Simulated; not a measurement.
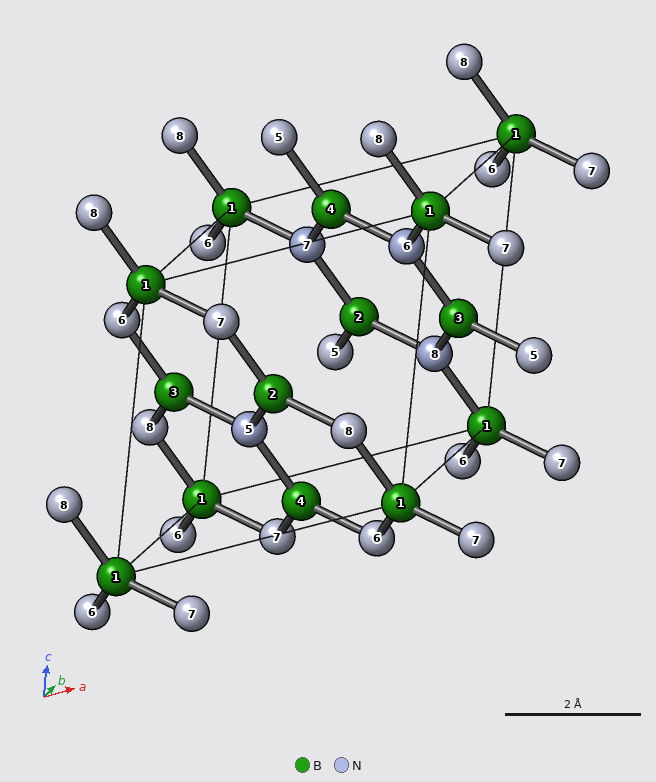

*The structure as given in the input (ball-and-stick view of the cell of the calculation, seen slightly off an axis; neighbours outside the cell are drawn fainter; atoms are numbered from 1 in the order of the input).*

Near neighbours in the crystal (not all of them lie inside the picture): B has 3 N at 1.45 Å; N has 3 B at 1.45 Å.

# Single-point calculation of BN

BN (8 atoms in the cell), computed with DFT, PBE, dispersion d3bj, plane waves, PAW, no spin polarisation.

The structure derives from a Materials Project entry. Figures and captions count atoms from 1; the log counts them from 0 in places.

## Input
```yaml
crystal:
  lattice:
    - [2.5061138137, -1.446905485, 3.2948837584]
    - [0.0, 2.8938109699, 3.2948837584]
    - [-2.5061138137, -1.446905485, 3.2948837584]
  atoms:
    - { symbol: B, position: [0.9996975441, 0.9996975441, 0.9996975441] }
    - { symbol: B, position: [0.4996975441, 0.9996975441, 0.4996975441] }
    - { symbol: B, position: [0.9996975441, 0.4996975441, 0.4996975441] }
    - { symbol: B, position: [0.4996975441, 0.4996975441, 0.9996975441] }
    - { symbol: "N", position: [0.3327354559, 0.3327354559, 0.3327354559] }
    - { symbol: "N", position: [0.8327354559, 0.3327354559, 0.8327354559] }
    - { symbol: "N", position: [0.3327354559, 0.8327354559, 0.8327354559] }
    - { symbol: "N", position: [0.8327354559, 0.8327354559, 0.3327354559] }
basis:
  ecutwfc: 420
  xc_grid: 2
  ecutrho_ratio: 12
kpoints:
  mp_grid: { grid: [3, 3, 3], shift: [0.0, 0.0, 0.0] }
hamiltonian:
  xc: pbe
  dispersion: d3bj
scf:
  occupations: { method: gaussian, width: 0.01 }
  mixing: { algorithm: msr1, beta: 0.9, ndim: 2 }
output:
  forces: true
  eigenvalues: true
  stress: true
```

Run on 4 threads of Arm Neoverse V1, 24 GiB of memory available, shared host.

Launched with:
```bash
dft run input.yaml --threads 4 --pin off --max-ram 8192MiB --backend cpu --events-out ev --progress --plain --runs-dir out
```

## The program's output
```
Engine: dft, aarch64-unknown-linux-gnu
Pseudopotentials: kind: paw
Pseudopotential: B, paw, valence charge 3, recommended cutoff 420 eV (normal), B.paw
Pseudopotential: N, paw, valence charge 5, recommended cutoff 420 eV (normal), N.paw
Functional definition: PBE
  parameter kappa = 0.804
  parameter beta = 0.06672455060314922
  exchange = pbe_x(kappa = kappa, mu = beta*pi^2/3)
  correlation = pbe_c(beta = beta)
Crystal: 8 atoms, lattice volume = 71.686 Å³
Basis set: ecut = 420 eV, 1421 PW (Γ), exchange–correlation on 108×108×108 points (8 copies of the dense FFT grid, shifted against one another)
Bands: 24, of which v1, the nominal top of the filled ones, is band 16 counted from 1 (15 counted from 0)
Symmetry: 24 space group operations
Space group: R3m (ITA 160), of the structure as read, at distance tolerance 4.2e-5 Å
k-points: 6 of 27 (time reversal used)
Non-local potential: B, projectors of the file, l = 0: 2, l = 1: 2, l = 2: 1
Non-local potential: N, projectors of the file, l = 0: 2, l = 1: 2, l = 2: 1
PAW form: soft (Blöchl's): semilocal exchange-correlation on the pseudo side does not see the compensation charge
PAW one-centre angular grid: B, 110 points (default); XC on 64 Gauss nodes
PAW one-centre angular grid: N, 110 points (default); XC on 64 Gauss nodes
Initial density: superposition of atomic densities (neutral atoms: chi_scale 0, normalization atom), corrected by the library's trained network
Initial wavefunctions: pseudopotential atomic-orbital guess
Functional: x = pbe(κ = 0.804, μ = 0.2195149727645171), c = pbe(β = 0.06672455060314922)
SCF iter   1: F=—  HF=-2170.742718 eV  |F-HF|=—  |Δ(HF+E_count)|=         —  Δρ=1.82e-3  dr2=8.22e-4  ethr=1.77e-3  ⟨swp⟩=6.2  Hψ=738  notcnv=0
preconditioner: auto → Resta (q_TF=auto, 2.385 Å⁻¹)  ε∞=3.5  [insulator: Δε(μ)=4.228 eV  Ē_g=15.848 eV  σ=0.010 eV  W_gap=1.00  n_scr=14 (ndim 2)  ℏωp=24.8 eV  f_vac=0.000  D(μ)=0.00/eV (n_scr^D=0)  ε∞_Penn≈3.5]
SCF iter   2: F=—  HF=-2170.746357 eV  |F-HF|=—  |Δ(HF+E_count)|=   3.64e-3  Δρ=7.89e-4  dr2=3.07e-4  ethr=2.57e-6  ⟨swp⟩=2.5  Hψ=324  notcnv=0  defer=19
SCF iter   3: F=—  HF=-2170.746350 eV  |F-HF|=—  |Δ(HF+E_count)|=   6.65e-6  Δρ=2.71e-4  dr2=2.38e-5  ethr=9.61e-7  ⟨swp⟩=2.0  Hψ=246  notcnv=0  defer=13
automatic band count: iteration 3 solves 23 bands in place of 24: the levels show a gap, and the empty bands left out lie too high to hold charge; the band table lists the bands solved (type scf.n_extra_bands for more)
SCF iter   4: F=—  HF=-2170.746384 eV  |F-HF|=—  |Δ(HF+E_count)|=   3.36e-5  Δρ=6.80e-5  dr2=2.00e-6  ethr=7.43e-8  ⟨swp⟩=2.0  Hψ=221  notcnv=0  defer=13
SCF iter   5: F=—  HF=-2170.746390 eV  |F-HF|=—  |Δ(HF+E_count)|=   5.97e-6  Δρ=3.16e-5  dr2=6.51e-7  ethr=6.24e-9  ⟨swp⟩=2.0  Hψ=220  notcnv=0  defer=13
SCF iter   6: F=—  HF=-2170.746390 eV  |F-HF|=—  |Δ(HF+E_count)|=   3.98e-7  Δρ=2.39e-5  dr2=3.02e-7  ethr=2.03e-9  ⟨swp⟩=2.0  Hψ=221  notcnv=0  defer=13
SCF iter   7: F=-2170.746390 eV  HF=-2170.746390 eV  |F-HF|=2.90e-8  |Δ(HF+E_count)|=   7.81e-8  Δρ=4.81e-6  dr2=2.17e-8  ethr=3.13e-10  ⟨swp⟩=6.2  Hψ=595  notcnv=0
SCF 1 converged in 7 iterations: F = -2170.746390 eV  dr2 = 2.17e-8
  greatest PAW one-centre occupation: 0.797 electrons in one spin orbital (limit 2), on the N atom at site 7 (counted from 0), in its partial waves of l = 0
SCF converged after 7 iterations
Free energy (F): -2170.746390 eV
Harris-Foulkes:  -2170.746390 eV  (|F-HF|=2.90e-8)
Internal energy: -2170.746390 eV  (E = F + TS)
E sigma→0 (E₀):  -2170.746390 eV
Fermi energy:    6.899281 eV
--- Per-component energies (eV) ---
  E_band       = -73.783917
  E_kinetic    = 733.312753
  E_local      = -1369.196648  (includes V_loc(G=0)·N_el)
  E_nonlocal   = 231.185712
  E_hartree    = 439.876282
  E_xc         = -368.771582
  E_vxc        = -457.529900  (∫ρ·V_xc dr)
  E_paw        = -827.220331  (= ΣΔE_a)
  E_vpaw       = -91.312431  (= ΣTr[D̂ρ^β])
  E_aug_tail   = -0.000001  (compensation charges beyond the density's cutoff)
  E_ewald      = -1008.794059
  E_disp       = -1.138516  (pairwise vdW)
  E_smearing   = -0.000000  (= −TS)
  E_closure    = -0.000000  (closes the sum)
  Σ components = -2170.746390   (vs F -2170.746390, Δ=0.00e0)
--- Forces (eV/Å), atoms counted from 1 ---
  atom   1  B      0.00000000    -0.00000000     0.00177960
  atom   2  B      0.00000000    -0.00000000     0.00177960
  atom   3  B      0.00000000    -0.00000000     0.00177960
  atom   4  B      0.00000000    -0.00000000     0.00177960
  atom   5  N      0.00000000     0.00000000    -0.00178220
  atom   6  N      0.00000000     0.00000000    -0.00178220
  atom   7  N     -0.00000000     0.00000000    -0.00178220
  atom   8  N      0.00000000     0.00000000    -0.00178220
  max |Σ_I F_I| component: 1.04e-5 eV/Å
--- Stress (GPa, compression-positive) ---
       -0.034597       0.000000       0.000000
       -0.000000      -0.034597       0.000000
       -0.000000       0.000000      -0.036664
  P = ⅓ Tr σ = -0.0353 GPa (-0.353 kbar)
--- Band table (eV; the first three rows and the last of 6) ---
  k-point 0: bands = ["-12.9828", "-9.7085", "-9.7085", "-9.7085", "-3.9863", "-3.9863", "-3.9863", "0.6610", "0.6610", "0.6610", "0.7670", "3.5019", "3.5019", "3.5818", "3.5818", "3.5818", "9.0182", "9.0182", "9.0182", "10.0984", "14.6473", "14.6473", "14.6473"]
  k-point 1: bands = ["-12.4148", "-10.9078", "-9.7755", "-9.7755", "-3.1985", "-3.1985", "-1.9877", "-0.5167", "-0.5167", "1.0924", "1.2246", "1.5639", "2.3389", "2.6022", "3.1875", "3.1875", "10.1686", "10.1686", "11.4736", "11.4993", "14.4918", "15.8860", "16.4913"]
  k-point 2: bands = ["-12.3317", "-10.7867", "-9.8882", "-9.8882", "-3.2040", "-3.2040", "-2.0667", "-0.4825", "-0.4825", "0.4181", "1.2428", "1.4592", "1.5168", "2.6261", "4.1126", "4.1126", "10.1541", "10.1541", "12.1098", "12.6912", "15.1099", "15.5739", "15.5739"]
  k-point 5: bands = ["-12.1662", "-10.9767", "-9.8623", "-9.8623", "-3.2937", "-3.2937", "-2.0856", "-0.6265", "-0.4367", "-0.4367", "1.2796", "1.5309", "2.5851", "2.9168", "3.8890", "3.8890", "10.5764", "10.5764", "12.1204", "13.8432", "14.4482", "15.8666", "16.3131"]
```

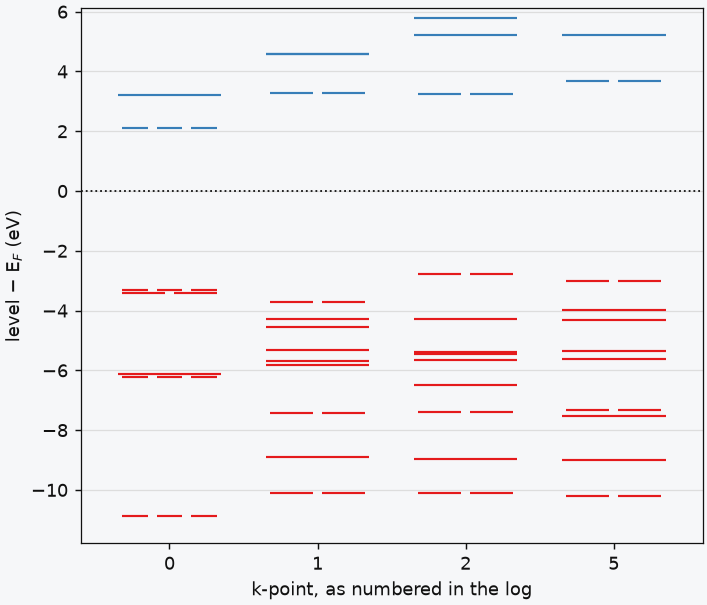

*Kohn–Sham levels near the Fermi level (dotted) at the few k-points that the log prints; levels within 0.02 eV of each other stand side by side.*

Among these points the highest filled and lowest empty levels are 4.91 eV apart; the gap on the full mesh, 4.24 eV, has an edge at a point that isn't printed.

## Key numbers

```json
{"quantity": "outcome", "value": "converged"}
{"quantity": "space group (tolerance 0.01 Å)", "value": "R3m (160)"}
{"quantity": "electrons treated", "value": "32"}
{"quantity": "free energy", "value": "−2170.7464 eV"}
{"quantity": "Fermi energy", "value": "6.899 eV"}
{"quantity": "gap on the k-point mesh", "value": "4.24 eV"}
{"quantity": "pressure", "value": "−0.04 GPa"}
{"quantity": "largest force (length of the vector)", "value": "0.002 eV/Å"}
{"quantity": "wall time", "value": "0.69 s (CPU time 2.3 s)"}
{"quantity": "peak memory", "value": "0.4 GiB"}
```

Settings chosen away from the usual ones: basis.ecutrho_ratio set to 12; scf.mixing.algorithm set to msr1; scf.mixing.beta set to 0.9; scf.mixing.ndim set to 2.
